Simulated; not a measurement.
Single-point calculation, with input and output: SiCl₃ (charge +1)

SiCl₃, charge +1, SMILES Cl[Si+](Cl)Cl, computed with RKS B3LYP-D4/def2-TZVPP.

The geometry is a minimum found at another level. The geometry comes from this level: PBE0-D4/def2-TZVP.

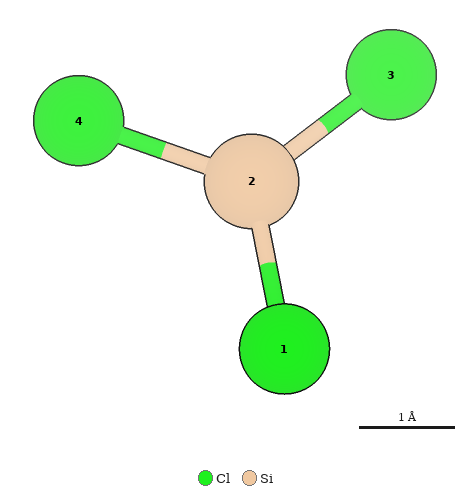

*The structure (ball-and-stick view, seen at a tilt; atoms are numbered from 1 in the order of the input).*

### Input file
```yaml
crystal:
  periodic: [false, false, false]
  atoms:
    - {symbol: Cl, position_ang: [-1.556046, -0.622342, 0.990905]}
    - {symbol: Si, position_ang: [-0.000013, -0.000081, -0.000072]}
    - {symbol: Cl, position_ang: [1.772029, -0.669592, 0.449493]}
    - {symbol: Cl, position_ang: [-0.215970, 1.292014, -1.440326]}
basis:
  gaussian: {orbitals: def2-TZVPP}
total_charge: 1
hamiltonian: {xc: {name: B3LYP}, dispersion: d4}
```

Machine: 2 threads of Arm Neoverse V1, 23 GiB of memory available, shared host.

Launch command:
```bash
dft run in.yaml --threads 2 --pin off --events-out ev --progress --plain --max-ram 4352MiB
```

### Log
```
Functional definition: B3LYP
  name "B3LYP"
  cite "Stephens, Devlin, Chabalowski & Frisch, J. Phys. Chem. 98, 11623 (1994) doi:10.1021/j100096a001"
  cite "Becke, Phys. Rev. A 38, 3098 (1988) doi:10.1103/PhysRevA.38.3098"
  cite "Lee, Yang & Parr, Phys. Rev. B 37, 785 (1988) doi:10.1103/PhysRevB.37.785"
  cite "Vosko, Wilk & Nusair, Can. J. Phys. 58, 1200 (1980) doi:10.1139/p80-159"
  parameter a0 = 0.2
  parameter ax = 0.72
  parameter ac = 0.81
  exchange = (1 - a0 - ax)*slater_x + ax*b88_x + a0*exact_x
  correlation = (1 - ac)*vwn_rpa_c + ac*lyp_c
1230 factors; their error is unknown
mean field evaluation 1: about -45441.4752 eV, gradient 3.2e1 eV
mean field evaluation 2: about -45442.0994 eV, gradient 2.9e1 eV
mean field evaluation 4: about -45443.5112 eV, gradient 1.5e0 eV
mean field evaluation 8: about -45443.5155 eV, gradient 1.2e-2 eV
mean field evaluation 16: about -45443.5972 eV, gradient 4.6e-5 eV
mean field -45443.59720769 eV, -1670.0213946063 hartree, gradient 4.6e-5 eV, S^2 0.000000; 0 other end points of the search recorded, 0 dependent functions left out
reference -45443.59744770 eV, -1670.0214034263 hartree; 32, 32 occupied and 136, 136 virtual orbitals, 1230 factors
Total energy: -45443.86694622 eV, -1670.0313073142 hartree
```

### Summary

| quantity | value |
| --- | --- |
| outcome | converged |
| total energy | −45443.8669 eV |
| mean-field energy | −45443.5974 eV |
| dispersion energy | −0.2695 eV |
| SCF solution under orbital rotations | stable |
| wall time | 3 s (CPU time 5.2 s) |
| peak memory | 0.34 GiB |
